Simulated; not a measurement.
Start from this file.

```
Mg Sc
1.0
     5.31445    0.00000    0.00000
     0.00000    3.28158    0.00000
     0.00000    0.00000   16.94709
Mg Sc
2 10
Cartesian
  2.6572 0.0000 3.7818
  2.6572 1.6408 12.2553
  0.0000 1.6408 8.4527
  0.0000 1.6408 2.8500
  0.0000 0.0000 5.6610
  2.6572 1.6408 0.9186
  2.6572 1.6408 6.5810
  0.0000 0.0000 16.9263
  0.0000 0.0000 11.3235
  0.0000 1.6408 14.1346
  2.6572 0.0000 9.3922
  2.6572 0.0000 15.0546
```

Summarise the structure in words.

The stoichiometry is MgSc5. The symmetry is that of Amm2 (No. 38), on a base-centred orthorhombic lattice. One cell contains 2 Mg, 10 Sc, 12 atoms in all. Mg is surrounded by ten Sc and two Mg in an anticuboctahedral arrangement (3.24 to 3.30 Å to Sc, 3.28 Å to Mg). The bonds build a three-dimensional framework.

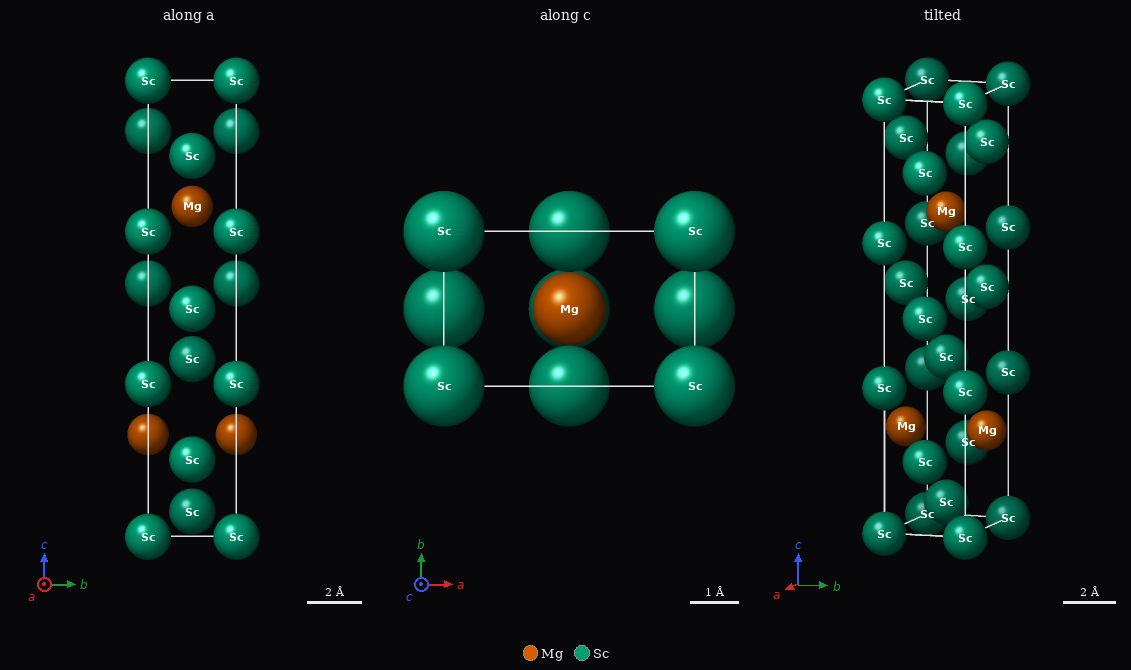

This spheres-only model is shown along the a axis, along the c axis and slightly off an axis. The wireframe shows the conventional unit cell. Colours: magnesium orange, scandium teal.

The initial geometry was a structure listed in the Materials Project. Earlier steps of the study may have refined or changed the cell and positions. It was the input of a calculation with the program.

Time and hardware: the r2SCAN single point behind this (6 atoms in its input) took 4.7 min of wall time on one thread (processor not recorded). The program was a development build.
